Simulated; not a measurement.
# BGeH₅ (triplet): correlated methods under varied settings at a displaced geometry (v2)

What do other methods and options give for BGeH₅ (triplet) at this geometry, and how long do they take?

Computed with an electronic-structure code, Gaussian basis. Level: the settings change from run to run.

21 further runs of the same task are left out: 7 that didn't finish, 14 set aside as unsound or not needed. Runs told in other sessions of the task aren't counted.

### Step 1. What is computed

The geometry is a PBE0/def2-TZVP stationary point (not a proven minimum) with its atoms shifted at random (size 0.100 Å). No spin-orbit coupling is included. The filled d shell of Ge may be among the frozen orbitals whatever the setting's name suggests.

7 atoms, charge 0, spin multiplicity 3.

Atoms are counted from 1 here; the program's logs count them from 0.

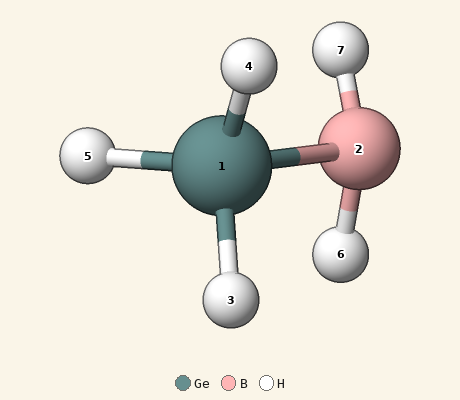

The structure; germanium teal, boron pink, hydrogen white; atoms are numbered from 1 in the order of the file.

### Step 2. CISD/6-31G

in.yaml reads:

```yaml
crystal:
  periodic: [false, false, false]
  atoms:
    - {symbol: Ge, position_ang: [0.014285, 0.003395, 0.305894]}
    - {symbol: B, position_ang: [-0.007642, 0.011769, -1.883265]}
    - {symbol: H, position_ang: [0.645149, -1.302747, 0.752950]}
    - {symbol: H, position_ang: [0.728258, 1.206168, 0.771164]}
    - {symbol: H, position_ang: [-1.572334, -0.095058, 0.646257]}
    - {symbol: H, position_ang: [-0.305260, -1.171791, -2.022989]}
    - {symbol: H, position_ang: [-0.443335, 0.992511, -1.992929]}
basis:
  gaussian: {orbitals: 6-31G}
magnetization: {spin_polarized: false, initial_magnetization: 2}
correlation: {active_space: {ras: {orbitals: [5, 2, 26], electrons: 12, max_holes: 2, max_particles: 2}, fixed_orbitals: true}}
```

Started as:

```
dft run in.yaml --threads 1 --pin off --events-out ev --progress --plain --max-ram 2393MiB
```

The log of the run:

```text
Functional definition: HF
  name "HF"
  cite "Fock, Z. Phys. 61, 126 (1930) doi:10.1007/BF01340294"
  parent pbe
  exchange = exact_x
  correlation = 0
536 factors; integrals over basis functions are off by at most 4.8e-4 eV
mean field evaluation 1: about -57209.0689 eV, gradient 1.2e1 eV
mean field evaluation 2: about -57209.0703 eV, gradient 1.2e1 eV
mean field evaluation 4: about -57210.1032 eV, gradient 2.1e0 eV
mean field evaluation 8: about -57210.1144 eV, gradient 8.1e-4 eV
mean field -57210.11444215 eV, -2102.4329273407 hartree, gradient 1.5e-6 eV, S^2 2.000000; 0 other end points of the search recorded, 0 dependent functions left out
reference -57210.11444215 eV, -2102.4329273407 hartree; 22, 20 occupied and 26, 28 virtual orbitals, 536 factors
state -57213.58352945 eV, -2102.5604139475 hartree
Total energy: -57213.58352945 eV, -2102.5604139475 hartree
```

Run time: 2 s. Hardware: 1 thread of Arm Neoverse V1, shared host.

From the report: 149,159 determinants.

### Step 3. CCSD(T) on ROHF/cc-pVDZ

in.yaml, as its differences from that of step 2:

```diff
@@ -11,4 +11,5 @@
 basis:
-  gaussian: {orbitals: 6-31G}
+  gaussian: {orbitals: cc-pVDZ}
 magnetization: {spin_polarized: false, initial_magnetization: 2}
-correlation: {active_space: {ras: {orbitals: [5, 2, 26], electrons: 12, max_holes: 2, max_particles: 2}, fixed_orbitals: true}}
+correlation: {method: ccsd_t, electrons: outside_noble_gas}
+accuracy: high
```

Launched as before.

The log of the run:

```text
Functional definition: HF
  name "HF"
  cite "Fock, Z. Phys. 61, 126 (1930) doi:10.1007/BF01340294"
  parent pbe
  exchange = exact_x
  correlation = 0
1528 factors; integrals over basis functions are off by at most 4.6e-9 eV
mean field evaluation 1: about -57218.0254 eV, gradient 1.3e1 eV
mean field evaluation 2: about -57218.0638 eV, gradient 1.3e1 eV
mean field evaluation 4: about -57219.3381 eV, gradient 1.5e0 eV
mean field evaluation 8: about -57219.3548 eV, gradient 2.5e-3 eV
mean field evaluation 16: about -57219.1715 eV, gradient 3.8e0 eV
mean field -57219.35479556 eV, -2102.7725040650 hartree, gradient 2.6e-8 eV, S^2 2.000000; 0 other end points of the search recorded, 0 dependent functions left out
15 core orbitals not correlated: weight in the atoms' cores, before any rotation towards them, 0.999 or more for the frozen orbitals, at most 0.000 for the correlated occupied ones
reference -57219.35479556 eV, -2102.7725040650 hartree; 7, 5 occupied and 44, 46 virtual orbitals, 1528 factors
second order -4.77473286 eV of doubles, -0.05467974 eV of singles
cycle   1  -5.70694602 eV  change   -8.8e-1 eV  update   6.8e-2
cycle   2  -6.01708964 eV  change   -3.1e-1 eV  update   2.5e-2
cycle   3  -6.03150216 eV  change   -1.4e-2 eV  update   8.0e-3
cycle   4  -6.03018605 eV  change    1.3e-3 eV  update   2.9e-3
cycle   5  -6.02997673 eV  change    2.1e-4 eV  update   1.2e-3
cycle   6  -6.02999937 eV  change   -2.3e-5 eV  update   3.7e-4
cycle   7  -6.03014276 eV  change   -1.4e-4 eV  update   1.5e-4
cycle   8  -6.03016282 eV  change   -2.0e-5 eV  update   7.5e-5
cycle   9  -6.03012822 eV  change    3.5e-5 eV  update   3.3e-5
cycle  10  -6.03013863 eV  change   -1.0e-5 eV  update   1.4e-5
cycle  11  -6.03013941 eV  change   -7.8e-7 eV  update   6.1e-6
cycle  12  -6.03013989 eV  change   -4.8e-7 eV  update   2.7e-6
cycle  13  -6.03013747 eV  change    2.4e-6 eV  update   1.0e-6
cycle  14  -6.03013724 eV  change    2.2e-7 eV  update   3.6e-7
cycle  15  -6.03013737 eV  change   -1.2e-7 eV  update   1.8e-7
cycle  16  -6.03013744 eV  change   -7.4e-8 eV  update   8.2e-8
cycle  17  -6.03013745 eV  change   -8.6e-9 eV  update   4.0e-8
cycle  18  -6.03013744 eV  change    5.5e-9 eV  update   2.5e-8
cycle  19  -6.03013745 eV  change   -3.4e-9 eV  update   6.9e-8
cycle  20  -6.03013745 eV  change   -4.6e-9 eV  update   2.2e-8
cycle  21  -6.03013745 eV  change   -1.0e-9 eV  update   7.5e-9
cycle  22  -6.03013745 eV  change  -9.4e-10 eV  update   3.5e-9
cycle  23  -6.03013745 eV  change  -2.6e-10 eV  update   1.4e-9
perturbative correction -0.12967856 eV, -0.0047655991 hartree
Total energy: -57225.51461157 eV, -2102.9988731281 hartree
```

Run time: 10 s. Hardware: 1 thread of Arm Neoverse V1, shared host; peak memory 0.34 GiB.

From the report: correlation -6.1598 eV; T1 0.018; largest double amplitude 0.02.

### Step 4. BCCD on ROHF/cc-pVDZ

in.yaml, as its differences from that of step 3:

```diff
@@ -13,3 +13,3 @@
 magnetization: {spin_polarized: false, initial_magnetization: 2}
-correlation: {method: ccsd_t, electrons: outside_noble_gas}
-accuracy: high
+correlation: {method: bccd, electrons: outside_noble_gas}
+output: {forces: true}
```

Launched as before.

The log of the run:

```text
Functional definition: HF
  name "HF"
  cite "Fock, Z. Phys. 61, 126 (1930) doi:10.1007/BF01340294"
  parent pbe
  exchange = exact_x
  correlation = 0
672 factors; integrals over basis functions are off by at most 1.2e-3 eV
mean field evaluation 1: about -57218.0299 eV, gradient 1.3e1 eV
mean field evaluation 2: about -57218.0638 eV, gradient 1.3e1 eV
mean field evaluation 4: about -57219.3380 eV, gradient 1.5e0 eV
mean field evaluation 8: about -57219.3547 eV, gradient 2.4e-3 eV
mean field evaluation 16: about -57219.3058 eV, gradient 2.5e-1 eV
mean field -57219.35466469 eV, -2102.7724992557 hartree, gradient 1.7e-6 eV, S^2 2.000000; 0 other end points of the search recorded, 0 dependent functions left out
15 core orbitals not correlated: weight in the atoms' cores, before any rotation towards them, 0.999 or more for the frozen orbitals, at most 0.000 for the correlated occupied ones
reference -57219.35466469 eV, -2102.7724992557 hartree; 7, 5 occupied and 44, 46 virtual orbitals, 672 factors
second order -4.77469479 eV of doubles, -0.05467965 eV of singles
cycle   1  -5.72468294 eV  change   -8.9e-1 eV  update   6.8e-2
cycle   2  -6.02293081 eV  change   -3.0e-1 eV  update   2.6e-2
cycle   3  -6.03141599 eV  change   -8.5e-3 eV  update   8.4e-3
cycle   4  -6.02720953 eV  change    4.2e-3 eV  update   3.2e-3
cycle   5  -6.02606661 eV  change    1.1e-3 eV  update   1.3e-3
cycle   6  -6.02597007 eV  change    9.7e-5 eV  update   4.1e-4
cycle   7  -6.02616799 eV  change   -2.0e-4 eV  update   1.7e-4
cycle   8  -6.02619176 eV  change   -2.4e-5 eV  update   8.5e-5
cycle   9  -6.02614541 eV  change    4.6e-5 eV  update   3.7e-5
cycle  10  -6.02616081 eV  change   -1.5e-5 eV  update   1.6e-5
cycle  11  -6.02616164 eV  change   -8.3e-7 eV  update   7.5e-6
cycle  12  -6.02616197 eV  change   -3.3e-7 eV  update   3.5e-6
cycle  13  -6.02615861 eV  change    3.4e-6 eV  update   1.3e-6
the calculation of the forces begins
Total energy: -57225.38082330 eV, -2102.9939565000 hartree
Atom 0 at     0.014285     0.003395     0.305894 Å, force    -2.201300    -1.231238     0.089948 eV/Å
Atom 1 at    -0.007642     0.011769    -1.883265 Å, force     2.140445    -4.237384    -0.268372 eV/Å
Atom 2 at     0.645149    -1.302747     0.752950 Å, force     0.328922    -0.303985     0.086842 eV/Å
Atom 3 at     0.728258     1.206168     0.771164 Å, force     0.516714     1.113092     0.388845 eV/Å
Atom 4 at    -1.572334    -0.095058     0.646257 Å, force     1.147606     0.309087    -0.034827 eV/Å
Atom 5 at    -0.305260    -1.171791    -2.022989 Å, force    -0.043012     0.463050     0.160398 eV/Å
Atom 6 at    -0.443335     0.992511    -1.992929 Å, force    -1.889374     3.887377    -0.422833 eV/Å
Dipole moment:    -0.029457     0.049724     0.461432 e Å
```

It took 11 s on 1 thread of Arm Neoverse V1, shared host; peak memory 0.32 GiB.

From the report: correlation -6.0262 eV; largest double amplitude 0.02.

### Step 5. NEVPT4(SD)(6,5)/STO-3G

in.yaml, as its differences from that of step 4:

```diff
@@ -11,5 +11,4 @@
 basis:
-  gaussian: {orbitals: cc-pVDZ}
+  gaussian: {orbitals: STO-3G}
 magnetization: {spin_polarized: false, initial_magnetization: 2}
-correlation: {method: bccd, electrons: outside_noble_gas}
-output: {forces: true}
+correlation: {method: fic_nevpt4_sd, electrons: valence, active_space: {window: {electrons: 6, orbitals: 5}, states: [{multiplicity: 3, weights: [0.5, 0.5]}, {multiplicity: 5, weights: [1]}], root: 0}}
```

Same command.

The log of the run:

```text
Functional definition: HF
  name "HF"
  cite "Fock, Z. Phys. 61, 126 (1930) doi:10.1007/BF01340294"
  parent pbe
  exchange = exact_x
  correlation = 0
407 factors; integrals over basis functions are off by at most 3.7e-8 eV
mean field evaluation 1: about -56567.5189 eV, gradient 1.1e1 eV
mean field evaluation 2: about -56567.5378 eV, gradient 1.1e1 eV
mean field evaluation 4: about -56568.5185 eV, gradient 4.0e-1 eV
mean field evaluation 8: about -56568.5199 eV, gradient 1.9e-5 eV
mean field -56568.51987061 eV, -2078.8547617251 hartree, gradient 7.4e-7 eV, S^2 2.000000; 0 other end points of the search recorded, 0 dependent functions left out
reference -56568.51987061 eV, -2078.8547617251 hartree; 22, 20 occupied and 6, 8 virtual orbitals, 407 factors
state -56568.94890938 eV, -2078.8705286089 hartree
state -56563.83759803 eV, -2078.6826913814 hartree
state -56568.94890938 eV, -2078.8705286089 hartree; corrected -56571.06834001 eV, -2078.9484162482 hartree
state -56563.83759803 eV, -2078.6826913814 hartree; corrected -56566.62577387 eV, -2078.7851549536 hartree
state -56558.24768713 eV, -2078.4772659450 hartree
state -56558.24768713 eV, -2078.4772659450 hartree; corrected -56560.45483883 eV, -2078.5583772738 hartree
Total energy: -56571.06834001 eV, -2078.9484162482 hartree
```

Wall time 0.81 s (1 thread of Arm Neoverse V1, shared host).

From the report: 100 determinants; active occupations (of the averaged states) 1.75, 1.48, 1.25, 1.00, 0.52.

### Step 6. BCCD(T)/cc-pVDZ

in.yaml, as its differences from that of step 5:

```diff
@@ -11,4 +11,5 @@
 basis:
-  gaussian: {orbitals: STO-3G}
+  gaussian: {orbitals: cc-pVDZ}
 magnetization: {spin_polarized: false, initial_magnetization: 2}
-correlation: {method: fic_nevpt4_sd, electrons: valence, active_space: {window: {electrons: 6, orbitals: 5}, states: [{multiplicity: 3, weights: [0.5, 0.5]}, {multiplicity: 5, weights: [1]}], root: 0}}
+hamiltonian: {xc: {name: PBE0}}
+correlation: {method: bccd_t, electrons: outside_noble_gas}
```

Launched as before.

The log of the run:

```text
Functional definition: PBE0
  name "PBE0"
  cite "Adamo & Barone, J. Chem. Phys. 110, 6158 (1999) doi:10.1063/1.478522"
  cite "Perdew, Burke & Ernzerhof, Phys. Rev. Lett. 77, 3865 (1996) doi:10.1103/PhysRevLett.77.3865"
  parent pbe
  parameter a = 0.25
  parameter kappa = 0.804
  parameter beta = 0.06672455060314922
  exchange = (1 - a)*pbe_x(kappa = kappa, mu = beta*pi^2/3) + a*exact_x
  correlation = pbe_c(beta = beta)
672 factors; integrals over basis functions are off by at most 1.2e-3 eV
mean field evaluation 1: about -57261.1156 eV, gradient 1.5e1 eV
mean field evaluation 2: about -57261.2085 eV, gradient 1.5e1 eV
mean field evaluation 4: about -57262.2501 eV, gradient 1.7e0 eV
mean field evaluation 8: about -57262.2729 eV, gradient 1.3e-1 eV
mean field evaluation 16: about -57262.2730 eV, gradient 6.1e-5 eV
mean field -57262.27295694 eV, -2104.3497174050 hartree, gradient 9.8e-6 eV, S^2 2.000000; 0 other end points of the search recorded, 0 dependent functions left out
15 core orbitals not correlated: weight in the atoms' cores, before any rotation towards them, 0.999 or more for the frozen orbitals, at most 0.000 for the correlated occupied ones
reference -57218.89757799 eV, -2102.7557016294 hartree; 7, 5 occupied and 44, 46 virtual orbitals, 672 factors
second order -4.99679183 eV of doubles, -0.27919148 eV of singles
cycle   1  -6.05869992 eV  change   -7.9e-1 eV  update   6.1e-2
cycle   2  -6.29858959 eV  change   -2.4e-1 eV  update   1.9e-2
cycle   3  -6.32463099 eV  change   -2.6e-2 eV  update   5.2e-3
cycle   4  -6.32466811 eV  change   -3.7e-5 eV  update   2.0e-3
cycle   5  -6.32436699 eV  change    3.0e-4 eV  update   7.0e-4
cycle   6  -6.32439553 eV  change   -2.9e-5 eV  update   2.7e-4
cycle   7  -6.32444198 eV  change   -4.6e-5 eV  update   1.2e-4
cycle   8  -6.32445046 eV  change   -8.5e-6 eV  update   5.4e-5
cycle   9  -6.32444279 eV  change    7.7e-6 eV  update   2.7e-5
cycle  10  -6.32444366 eV  change   -8.7e-7 eV  update   1.2e-5
perturbative correction -0.13423059 eV, -0.0049328833 hartree
Total energy: -57225.35625225 eV, -2102.9930535306 hartree
```

It took 6.5 s on 1 thread of Arm Neoverse V1, shared host.

From the report: correlation -6.4587 eV; largest double amplitude 0.02.

### Step 7. CASSCF(10,8)/STO-3G

in.yaml, as its differences from that of step 6:

```diff
@@ -11,5 +11,5 @@
 basis:
-  gaussian: {orbitals: cc-pVDZ}
+  gaussian: {orbitals: STO-3G}
 magnetization: {spin_polarized: false, initial_magnetization: 2}
-hamiltonian: {xc: {name: PBE0}}
-correlation: {method: bccd_t, electrons: outside_noble_gas}
+correlation: {active_space: {window: {electrons: 10, orbitals: 8}}}
+accuracy: high
```

Same command.

The log of the run:

```text
Functional definition: HF
  name "HF"
  cite "Fock, Z. Phys. 61, 126 (1930) doi:10.1007/BF01340294"
  parent pbe
  exchange = exact_x
  correlation = 0
424 factors; integrals over basis functions are off by at most 4.1e-9 eV
mean field evaluation 1: about -56567.5113 eV, gradient 1.1e1 eV
mean field evaluation 2: about -56567.5384 eV, gradient 1.1e1 eV
mean field evaluation 4: about -56568.5185 eV, gradient 4.0e-1 eV
mean field evaluation 8: about -56568.5199 eV, gradient 1.8e-5 eV
mean field -56568.51987065 eV, -2078.8547617265 hartree, gradient 6.5e-8 eV, S^2 2.000000; 0 other end points of the search recorded, 0 dependent functions left out
reference -56568.51987065 eV, -2078.8547617265 hartree; 22, 20 occupied and 6, 8 virtual orbitals, 424 factors
state -56569.53472048 eV, -2078.8920567699 hartree
2 active orbitals were swapped for others, from the solution at -56569.47684440 eV, -2078.8899298631 hartree to that at -56569.53472048 eV, -2078.8920567699 hartree; typed "places" are swapped only where nearly empty or full, and so, without "given_window_search", are "orbital_numbers", "shells" and a window whose orbitals a file names under [Active]
Total energy: -56569.53472048 eV, -2078.8920567699 hartree
```

It took 11 s on 1 thread of Arm Neoverse V1, shared host.

From the report: 3,136 determinants; active occupations 2.00, 2.00, 1.98, 1.97, 1.00, 1.00, 0.03, 0.02.

### Step 8. All runs side by side

Where basis and cores are those of an earlier UCCSDT(Q)/cc-pVDZ run (-57225.5513 eV), and the records show the same count of frozen orbitals and kind of state, the miss against it is given; a blank cell means that this couldn't be shown.

| level | correlated | functions | energy (eV) | from UCCSDT(Q) (meV) | time |
| --- | --- | --- | --- | --- | --- |
| CISD/6-31G | outside noble gas | 48 | -57213.5835 |  | 2 s |
| CCSD(T) on ROHF/cc-pVDZ | outside noble gas | 66 | -57225.5146 | 36.6 | 10 s |
| BCCD on ROHF/cc-pVDZ | outside noble gas | 66 | -57225.3808 | 170.4 | 11 s |
| NEVPT4(SD)(6,5)/STO-3G (lowest root of an average) | valence | 28 | -56571.0683 |  | 0.81 s |
| BCCD(T)/cc-pVDZ (on PBE0 orbitals) | outside noble gas | 66 | -57225.3563 | 195.0 | 6.5 s |
| CASSCF(10,8)/STO-3G |  | 28 | -56569.5347 |  | 11 s |

### Step 9. Results

```
quantity                                                       value
    runs                                                           6
quickest  NEVPT4(SD)(6,5)/STO-3G (lowest root of an average), 0.81 s
 slowest                                   CASSCF(10,8)/STO-3G, 11 s
```

Total energies in different bases, with other cores or another treatment of relativity can't be set against each other. «valence» and «outside noble gas» are the program's key words; the logs give how many orbitals each freezes, and for Ga to Kr the 3d shell needn't follow the word's plain sense. CASSCF(10,8)/STO-3G took 14 times as long as NEVPT4(SD)(6,5)/STO-3G (lowest root of an average); the jobs differ in more than the method. Among the correlated runs with a miss given, it spans +37 to +195 meV. Cores frozen from Kohn-Sham orbitals shift the total energy.
